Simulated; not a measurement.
# SiClF+ (doublet): correlated methods under varied settings

Aim: run SiClF+ (doublet) at one geometry under a spread of methods and options, and see what each costs and gives.

Computed with an electronic-structure code, Gaussian basis. Level: the settings change from run to run.

35 further runs of the same task are left out: 17 for a known fault of the program, 8 that didn't finish, 10 set aside as unsound or not needed.

## 1. The system

The geometry is a PBE0/def2-TZVP stationary point (not a proven minimum) of the parent state, kept for this charge and spin.

3 atoms, charge 1, spin multiplicity 2.

Atoms are counted from 1 here; the program's logs count them from 0.

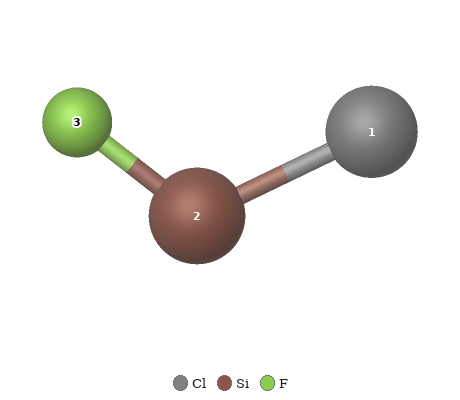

The structure; chlorine grey, silicon brown, fluorine green; atoms are numbered from 1 in the order of the file.

As a file:

```xyz
3

Cl    0.0000   -0.1652    1.3579
Si    0.0000    0.5634   -0.5482
F     0.0000   -0.5245   -1.7235
```

## 2. CASSCF(1,2)/STO-3G

Contents of in.yaml:

```yaml
crystal:
  periodic: [false, false, false]
  atoms:
    - {symbol: Cl, position_ang: [0.000000, -0.165216, 1.357873]}
    - {symbol: Si, position_ang: [0.000000, 0.563381, -0.548185]}
    - {symbol: F, position_ang: [0.000000, -0.524541, -1.723546]}
basis:
  gaussian: {orbitals: STO-3G}
total_charge: 1
magnetization: {spin_polarized: false, initial_magnetization: 1}
correlation: {active_space: {window: {electrons: 1, orbitals: 2}}}
```

On the command line:

```bash
$ dft run in.yaml --threads 1 --pin off --events-out ev --progress --plain --max-ram 2393MiB
```

What it wrote:

```text
Functional definition: HF
  name "HF"
  cite "Fock, Z. Phys. 61, 126 (1930) doi:10.1007/BF01340294"
  parent pbe
  exchange = exact_x
  correlation = 0
259 factors; integrals over basis functions are off by at most 1.6e-5 eV
mean field evaluation 1: about -22797.7116 eV, gradient 2.9e1 eV
mean field evaluation 2: about -22797.7418 eV, gradient 2.9e1 eV
mean field evaluation 4: about -22802.9604 eV, gradient 3.2e0 eV
mean field evaluation 8: about -22803.1367 eV, gradient 5.1e-2 eV
mean field evaluation 16: about -22800.8002 eV, gradient 4.7e0 eV
mean field -22803.13420172 eV, -837.9997253935 hartree, gradient 2.2e-6 eV, S^2 0.750000; 1 other end points of the search recorded, 0 dependent functions left out
reference -22803.13420172 eV, -837.9997253935 hartree; 20, 19 occupied and 3, 4 virtual orbitals, 259 factors
state -22803.13420172 eV, -837.9997253935 hartree
Total energy: -22803.13420172 eV, -837.9997253935 hartree
```

Run time: 0.27 s. Hardware: 1 thread of Arm Neoverse V1, shared host.

From the report: 2 determinants; active occupations 1.00, 0.00. With so small a space the active step adds no correlation: the energy is the mean field's.

## 3. CASSCF(3,9)/6-31G

in.yaml, as its differences from that of step 2:

```diff
@@ -7,5 +7,6 @@
 basis:
-  gaussian: {orbitals: STO-3G}
+  gaussian: {orbitals: 6-31G}
 total_charge: 1
 magnetization: {spin_polarized: false, initial_magnetization: 1}
-correlation: {active_space: {window: {electrons: 1, orbitals: 2}}}
+correlation: {active_space: {window: {electrons: 3, orbitals: 9}, states: [{multiplicity: 2, weights: [0.5, 0.5]}], root: 1}}
+scf: {lower_state_search: off}
```

Launched as before.

What it wrote, shortened:

```text
Functional definition: HF
  name "HF"
  cite "Fock, Z. Phys. 61, 126 (1930) doi:10.1007/BF01340294"
  parent pbe
[...]
670 factors; integrals over basis functions are off by at most 4.5e-8 eV
[...]
mean field -23060.22121996 eV, -847.4474990543 hartree, gradient 1.6e-6 eV, S^2 0.750000; 0 other end points of the search recorded, 0 dependent functions left out
reference -23060.22121996 eV, -847.4474990543 hartree; 20, 19 occupied and 15, 16 virtual orbitals, 670 factors
state -23060.36205897 eV, -847.4526747922 hartree
state -23058.37387249 eV, -847.3796102869 hartree
Total energy: -23058.37387249 eV, -847.3796102869 hartree
Checks for a lower state left out: stability, starts, cluster_reference, orbital_swaps, neighbouring_geometries, increment
```

Run time: 1.7 s. Hardware: 1 thread of Arm Neoverse V1, shared host.

From the report: 324 determinants; active occupations (of the averaged states) 1.48, 1.44, 0.04, 0.03, 0.00, 0.00, 0.00, 0.00, 0.00.

## 4. CCSD(T) on UHF/cc-pVDZ

Contents of in.yaml:

```yaml
crystal:
  periodic: [false, false, false]
  atoms:
    - {symbol: Cl, position_ang: [0.000000, -0.165216, 1.357873]}
    - {symbol: Si, position_ang: [0.000000, 0.563381, -0.548185]}
    - {symbol: F, position_ang: [0.000000, -0.524541, -1.723546]}
basis:
  gaussian: {orbitals: cc-pVDZ}
total_charge: 1
magnetization: {spin_polarized: true, initial_magnetization: 1}
correlation: {method: ccsd_t, electrons: outside_noble_gas}
accuracy: high
```

Launched as before.

What it wrote, shortened:

```text
Functional definition: HF
  name "HF"
  cite "Fock, Z. Phys. 61, 126 (1930) doi:10.1007/BF01340294"
  parent pbe
[...]
1009 factors; integrals over basis functions are off by at most 3.5e-9 eV
[...]
mean field -23064.47729468 eV, -847.6039069151 hartree, gradient 3.0e-8 eV, S^2 0.762435; 2 other end points of the search recorded, 0 dependent functions left out
determinant -23064.47729468 eV, -847.6039069151 hartree, with singles and doubles -23075.37762073 eV, -848.0044865090 hartree
determinant -23061.69002151 eV, -847.5014765155 hartree, with singles and doubles -23072.61170097 eV, -847.9028408328 hartree
determinant -23061.65945038 eV, -847.5003530472 hartree, with singles and doubles -23072.67364176 eV, -847.9051171147 hartree
11 core orbitals not correlated: weight in the atoms' cores, before any rotation towards them, 1.000 or more for the frozen orbitals, at most 0.000 for the correlated occupied ones
reference -23064.47729468 eV, -847.6039069151 hartree; 9, 8 occupied and 30, 31 virtual orbitals, 1009 factors
second order -10.42915460 eV of doubles, -0.00000000 eV of singles
cycle   1  -10.90201219 eV  change   -1.7e-3 eV  update   1.9e-3
[...]
cycle  21  -10.90308501 eV  change   6.8e-10 eV  update   1.5e-9
perturbative correction -0.29414384 eV, -0.0108095868 hartree
Total energy: -23075.67452352 eV, -848.0153974855 hartree
```

Wall time 7 s (1 thread of Arm Neoverse V1, shared host).

From the report: ⟨S²⟩ of the determinant 0.762 (pure doublet: 0.75); correlation -11.1972 eV; T1 0.022; largest double amplitude 0.03.

## 5. HF/6-31G

Contents of in.yaml:

```yaml
crystal:
  periodic: [false, false, false]
  atoms:
    - {symbol: Cl, position_ang: [0.000000, -0.165216, 1.357873]}
    - {symbol: Si, position_ang: [0.000000, 0.563381, -0.548185]}
    - {symbol: F, position_ang: [0.000000, -0.524541, -1.723546]}
basis:
  gaussian: {orbitals: 6-31G}
total_charge: 1
magnetization: {spin_polarized: false, initial_magnetization: 1}
hamiltonian: {xc: hf}
output: {orbitals: {seedname: orbitals}}
```

Same command.

What it wrote:

```text
Functional definition: HF
  name "HF"
  cite "Fock, Z. Phys. 61, 126 (1930) doi:10.1007/BF01340294"
  parent pbe
  exchange = exact_x
  correlation = 0
355 factors; integrals over basis functions are off by at most 1.3e-4 eV
mean field evaluation 1: about -23054.7441 eV, gradient 5.0e1 eV
mean field evaluation 2: about -23054.8444 eV, gradient 4.9e1 eV
mean field evaluation 4: about -23060.0827 eV, gradient 3.2e0 eV
mean field evaluation 8: about -23060.2140 eV, gradient 5.2e-1 eV
mean field evaluation 16: about -23004.1648 eV, gradient 1.5e2 eV
mean field evaluation 32: about -23057.9104 eV, gradient 2.7e-1 eV
mean field -23060.22089103 eV, -847.4474869661 hartree, gradient 2.5e-5 eV, S^2 0.750000; 0 other end points of the search recorded, 0 dependent functions left out
reference -23060.22089103 eV, -847.4474869661 hartree; 20, 19 occupied and 15, 16 virtual orbitals, 355 factors
Total energy: -23060.22089103 eV, -847.4474869661 hartree
```

Wall time 0.27 s (1 thread of Arm Neoverse V1, shared host).

## 6. NEVPT2(1,3)/cc-pVDZ

in.yaml, as its differences from that of step 5:

```diff
@@ -7,6 +7,5 @@
 basis:
-  gaussian: {orbitals: 6-31G}
+  gaussian: {orbitals: cc-pVDZ, point_charges: [{charge: 0.50, position_ang: [4.341, -0.653, 0.643]}]}
 total_charge: 1
 magnetization: {spin_polarized: false, initial_magnetization: 1}
-hamiltonian: {xc: hf}
-output: {orbitals: {seedname: orbitals}}
+correlation: {method: sc_nevpt2, electrons: valence, active_space: {window: {electrons: 1, orbitals: 3}, states: [{multiplicity: 2, weights: [1, 1, 0.5]}]}}
```

The command is unchanged.

What it wrote, shortened:

```text
Functional definition: HF
  name "HF"
  cite "Fock, Z. Phys. 61, 126 (1930) doi:10.1007/BF01340294"
  parent pbe
[...]
922 factors; integrals over basis functions are off by at most 1.2e-7 eV
[...]
mean field -23062.84596176 eV, -847.5439565362 hartree, gradient 5.6e-6 eV, S^2 0.750000; 1 other end points of the search recorded, 0 dependent functions left out
reference -23062.84596176 eV, -847.5439565362 hartree; 20, 19 occupied and 30, 31 virtual orbitals, 922 factors
state -23062.74513186 eV, -847.5402511057 hartree
state -23058.28558826 eV, -847.3763659011 hartree
state -23054.12421262 eV, -847.2234381672 hartree
state -23062.74513186 eV, -847.5402511057 hartree; corrected -23073.37150248 eV, -847.9307630232 hartree
state -23058.28558826 eV, -847.3763659011 hartree; corrected -23069.09321098 eV, -847.7735387105 hartree
state -23054.12421262 eV, -847.2234381672 hartree; corrected -23065.24202609 eV, -847.6320102763 hartree
Total energy: -23070.03429060 eV, -847.8081227487 hartree
```

It took 2.1 s on 1 thread of Arm Neoverse V1, shared host.

From the report: 3 determinants; active occupations (of the averaged states) 0.40, 0.40, 0.20.

## 7. MP2 on UHF/cc-pVDZ

Contents of in.yaml:

```yaml
crystal:
  periodic: [false, false, false]
  atoms:
    - {symbol: Cl, position_ang: [0.000000, -0.165216, 1.357873]}
    - {symbol: Si, position_ang: [0.000000, 0.563381, -0.548185]}
    - {symbol: F, position_ang: [0.000000, -0.524541, -1.723546]}
basis:
  gaussian: {orbitals: cc-pVDZ, point_charges: [{charge: -0.50, position_ang: [4.349, 0.264, 0.484]}]}
total_charge: 1
magnetization: {spin_polarized: true, initial_magnetization: 1}
correlation: {method: mp2, electrons: outside_noble_gas}
output: {forces: true}
```

Same command.

What it wrote, shortened:

```text
Functional definition: HF
  name "HF"
  cite "Fock, Z. Phys. 61, 126 (1930) doi:10.1007/BF01340294"
  parent pbe
[...]
508 factors; integrals over basis functions are off by at most 6.9e-4 eV
[...]
mean field -23066.13366444 eV, -847.6647773811 hartree, gradient 2.7e-6 eV, S^2 0.762333; 0 other end points of the search recorded, 0 dependent functions left out
11 core orbitals not correlated: weight in the atoms' cores, before any rotation towards them, 1.000 or more for the frozen orbitals, at most 0.000 for the correlated occupied ones
reference -23066.13366444 eV, -847.6647773811 hartree; 9, 8 occupied and 30, 31 virtual orbitals, 508 factors
second order -10.41408325 eV of doubles, -0.00000000 eV of singles
[...]
Total energy: -23076.54774769 eV, -848.0474878818 hartree
Atom 0 at     0.000000    -0.165216     1.357873 Å, force     0.016734     0.636698    -1.200025 eV/Å
Atom 1 at     0.000000     0.563381    -0.548185 Å, force     0.386511    -0.807006     1.442550 eV/Å
Atom 2 at     0.000000    -0.524541    -1.723546 Å, force    -0.031677     0.139609    -0.170233 eV/Å
Dipole moment:     0.070833     0.616320    -0.161228 e Å
```

Wall time 1.1 s (1 thread of Arm Neoverse V1, shared host).

From the report: ⟨S²⟩ of the determinant 0.762 (pure doublet: 0.75).

## 8. NEVPT4(SD)(11,8)/STO-3G

Contents of in.yaml:

```yaml
crystal:
  periodic: [false, false, false]
  atoms:
    - {symbol: Cl, position_ang: [0.000000, -0.165216, 1.357873]}
    - {symbol: Si, position_ang: [0.000000, 0.563381, -0.548185]}
    - {symbol: F, position_ang: [0.000000, -0.524541, -1.723546]}
basis:
  gaussian: {orbitals: STO-3G}
total_charge: 1
magnetization: {spin_polarized: false, initial_magnetization: 1}
correlation: {method: fic_nevpt4_sd, electrons: outside_noble_gas, active_space: {window: {electrons: 11, orbitals: 8}, states: [{multiplicity: 2, weights: [0.5, 1, 1]}]}}
scf: {lower_state_search: light}
```

Launched as before.

What it wrote, shortened:

```text
Functional definition: HF
  name "HF"
  cite "Fock, Z. Phys. 61, 126 (1930) doi:10.1007/BF01340294"
  parent pbe
[...]
398 factors; integrals over basis functions are off by at most 3.7e-8 eV
[...]
mean field -22803.13428910 eV, -837.9997286047 hartree, gradient 2.4e-6 eV, S^2 0.750000; 1 other end points of the search recorded, 0 dependent functions left out
reference -22803.13428910 eV, -837.9997286047 hartree; 20, 19 occupied and 3, 4 virtual orbitals, 398 factors
state -22804.19554079 eV, -838.0387288850 hartree
state -22802.12017369 eV, -837.9624605508 hartree
state -22801.96531126 eV, -837.9567694616 hartree
state -22804.19554079 eV, -838.0387288850 hartree; corrected -22805.56192612 eV, -838.0889426199 hartree
state -22802.12017369 eV, -837.9624605508 hartree; corrected -22802.81614093 eV, -837.9880368754 hartree
state -22801.96531126 eV, -837.9567694616 hartree; corrected -22802.71112342 eV, -837.9841775531 hartree
Total energy: -22803.32329097 eV, -838.0066742954 hartree
```

Run time: 9.5 s. Hardware: 1 thread of Arm Neoverse V1, shared host.

From the report: 790 determinants; active occupations (of the averaged states) 1.98, 1.97, 1.95, 1.76, 1.60, 1.59, 0.09, 0.05.

## 9. CASSCF(1,10)/cc-pVDZ

Contents of in.yaml:

```yaml
crystal:
  periodic: [false, false, false]
  atoms:
    - {symbol: Cl, position_ang: [0.000000, -0.165216, 1.357873]}
    - {symbol: Si, position_ang: [0.000000, 0.563381, -0.548185]}
    - {symbol: F, position_ang: [0.000000, -0.524541, -1.723546]}
basis:
  gaussian: {orbitals: cc-pVDZ}
total_charge: 1
magnetization: {spin_polarized: false, initial_magnetization: 1}
correlation: {active_space: {window: {electrons: 1, orbitals: 10}}}
output: {forces: true}
```

The command is unchanged.

What it wrote, shortened:

```text
Functional definition: HF
  name "HF"
  cite "Fock, Z. Phys. 61, 126 (1930) doi:10.1007/BF01340294"
  parent pbe
[...]
508 factors; integrals over basis functions are off by at most 6.9e-4 eV
[...]
mean field -23064.40070401 eV, -847.6010922600 hartree, gradient 6.8e-6 eV, S^2 0.750000; 4 other end points of the search recorded, 0 dependent functions left out
reference -23064.40070401 eV, -847.6010922600 hartree; 20, 19 occupied and 30, 31 virtual orbitals, 508 factors
state -23064.40070401 eV, -847.6010922600 hartree
[...]
Total energy: -23064.40070401 eV, -847.6010922600 hartree
Atom 0 at     0.000000    -0.165216     1.357873 Å, force    -0.000000     0.716696    -1.605212 eV/Å
Atom 1 at     0.000000     0.563381    -0.548185 Å, force     0.000000    -1.594616     0.837360 eV/Å
Atom 2 at     0.000000    -0.524541    -1.723546 Å, force     0.000000     0.877921     0.767852 eV/Å
Dipole moment:     0.000000     0.737508    -0.186020 e Å
```

Run time: 3.3 s. Hardware: 1 thread of Arm Neoverse V1, shared host.

From the report: 10 determinants; active occupations 1.00, 0.00, 0.00, 0.00, 0.00, 0.00, 0.00, 0.00, 0.00, 0.00. With so small a space the active step adds no correlation: the energy is the mean field's.

## 10. CISDT/STO-3G

in.yaml, as its differences from that of step 9:

```diff
@@ -7,6 +7,7 @@
 basis:
-  gaussian: {orbitals: cc-pVDZ}
+  gaussian: {orbitals: STO-3G, fitting: {mean_field: def2-universal-jkfit}}
 total_charge: 1
 magnetization: {spin_polarized: false, initial_magnetization: 1}
-correlation: {active_space: {window: {electrons: 1, orbitals: 10}}}
+correlation: {active_space: {ras: {orbitals: [8, 1, 3], electrons: 17, max_holes: 3, max_particles: 3}, fixed_orbitals: true}}
+scf: {lower_state_search: off}
 output: {forces: true}
```

Launched as before.

What it wrote, shortened:

```text
Functional definition: HF
  name "HF"
  cite "Fock, Z. Phys. 61, 126 (1930) doi:10.1007/BF01340294"
  parent pbe
[...]
333 factors; integrals over basis functions are off by at most 9.1e-3 eV
[...]
mean field -22803.14976122 eV, -838.0002971949 hartree, gradient 2.7e-6 eV, S^2 0.750000; 0 other end points of the search recorded, 0 dependent functions left out
reference -22803.14976122 eV, -838.0002971949 hartree; 20, 19 occupied and 3, 4 virtual orbitals, 333 factors
state -22805.70369274 eV, -838.0941524471 hartree
[...]
Total energy: -22805.70369274 eV, -838.0941524471 hartree
Atom 0 at     0.000000    -0.165216     1.357873 Å, force     0.000000    -0.427922     0.859894 eV/Å
Atom 1 at     0.000000     0.563381    -0.548185 Å, force    -0.000000     0.609884    -0.837152 eV/Å
Atom 2 at     0.000000    -0.524541    -1.723546 Å, force    -0.000000    -0.181961    -0.022742 eV/Å
Dipole moment:    -0.000000     0.481556    -0.657002 e Å
Checks for a lower state left out: starts, cluster_reference, orbital_swaps, neighbouring_geometries, increment
```

Wall time 0.45 s (1 thread of Arm Neoverse V1, shared host).

From the report: 6,103 determinants.

## 11. All runs side by side

Where basis and cores are those of an earlier UCCSDT(Q)/cc-pVDZ run (-23075.7366 eV), and the state is the same kind, the miss against it is given.

| level | correlated | functions | energy (eV) | from UCCSDT(Q) (meV) | time |
| --- | --- | --- | --- | --- | --- |
| CASSCF(1,2)/STO-3G |  | 23 | -22803.1342 |  | 0.27 s |
| CASSCF(3,9)/6-31G (excited root 1 of an average) |  | 35 | -23058.3739 |  | 1.7 s |
| CCSD(T) on UHF/cc-pVDZ | outside noble gas | 50 | -23075.6745 | 62.0 | 7 s |
| HF/6-31G |  | 35 | -23060.2209 |  | 0.27 s |
| NEVPT2(1,3)/cc-pVDZ (mean of several states, beside a point charge) | valence | 50 | -23070.0343 |  | 2.1 s |
| MP2 on UHF/cc-pVDZ (beside a point charge) | outside noble gas | 50 | -23076.5477 |  | 1.1 s |
| NEVPT4(SD)(11,8)/STO-3G (mean of several states) | outside noble gas | 23 | -22803.3233 |  | 9.5 s |
| CASSCF(1,10)/cc-pVDZ |  | 50 | -23064.4007 | 11335.9 | 3.3 s |
| CISDT/STO-3G | outside noble gas | 23 | -22805.7037 |  | 0.45 s |

## 12. What came out

| quantity | value |
| --- | --- |
| runs | 9 |
| quickest | CASSCF(1,2)/STO-3G, 0.27 s |
| slowest | NEVPT4(SD)(11,8)/STO-3G (mean of several states), 9.5 s |

Total energies in different bases, with other cores or another treatment of relativity can't be set against each other. NEVPT4(SD)(11,8)/STO-3G (mean of several states) took 35 times as long as CASSCF(1,2)/STO-3G; the jobs differ in more than the method. Hartree-Fock, CASSCF and CASCI lack dynamic correlation by design.
